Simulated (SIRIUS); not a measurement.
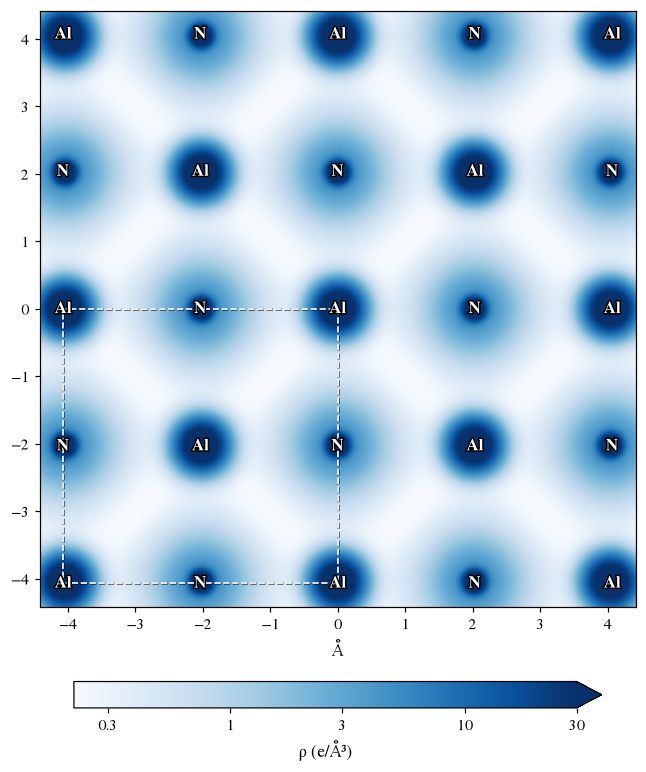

AlN. Total electron density on the (010) plane of the conventional cell.

Space group Fm-3m; a structure from a database of computed crystals, not necessarily the ambient phase.

All numbers below come from Kohn-Sham DFT of a periodic cell, PBE, all-electron FP-LAPW (SIRIUS).

The calculation treats all electrons.

Q: What do the fields say about this system?

A:
- The section cuts through Al and N sites.
- Al–N (2.03 Å): the density is about 0.52 e/Å³ at the midpoint.
- Between the atoms the lowest density in this plane is 0.22 e/Å³.

Q: Metal or insulator at this level of theory?

A: It is gapped, with a Kohn–Sham gap of 4.6 eV on the k-point mesh, an upper bound to the gap of this method.

Timing: the PBE single point behind this (2 atoms in its input) needed 30 s on one thread of Intel Xeon 6975P-C (Granite Rapids). The host was shared with other jobs, which can slow a run.
